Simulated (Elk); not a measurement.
# ZnS: the dielectric function

ZnS, cubic, space group F4̄3m (No. 216), with a = 5.404 Å. Elk computed the response with PBEsol, from independent transitions between the bands, on a mesh of 15 × 15 × 15 k-points, with Lorentzian lines of 0.20 eV full width, widened afterwards by a Gaussian of 0.40 eV to dampen the ripples of the k-mesh.

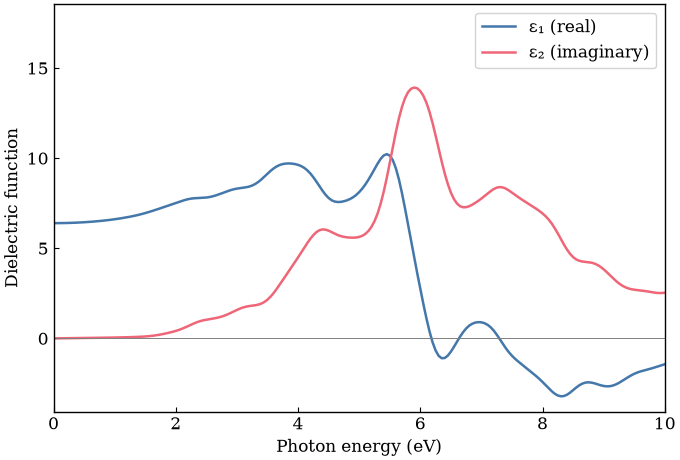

With the ions held still, the dielectric constant at zero frequency is 6.39; its root, 2.53, is the refractive index between the lattice vibrations and the gap. ε₂ is largest at 5.9 eV, where it reaches 13.9, with a further clear peak at 7.3 eV. ε₁ first turns negative at 6.2 eV. The smallest vertical gap on the mesh is 1.97 eV.

Small bumps, above all near the onset, can be left over from the k-mesh. Excitons are missing, so measured absorption is stronger near its onset. Local fields are left out too. PBEsol as a rule gives too small a gap, so direct absorption probably starts at a higher energy in the real crystal.

Measured cost of this study's runs, whether or not they are used above (Elk, PBEsol, LAPW, ZnS, 2 atoms, k-mesh 15×15×15), all on 4 threads of AMD EPYC 9R45 (Zen 5), shared host:

| run | wall time |
| --- | --- |
| SCF | 12 s |
| independent-particle spectrum | 2.3 s |

Each time is that of one step. Some steps read the files of earlier runs, which need not all be listed here.
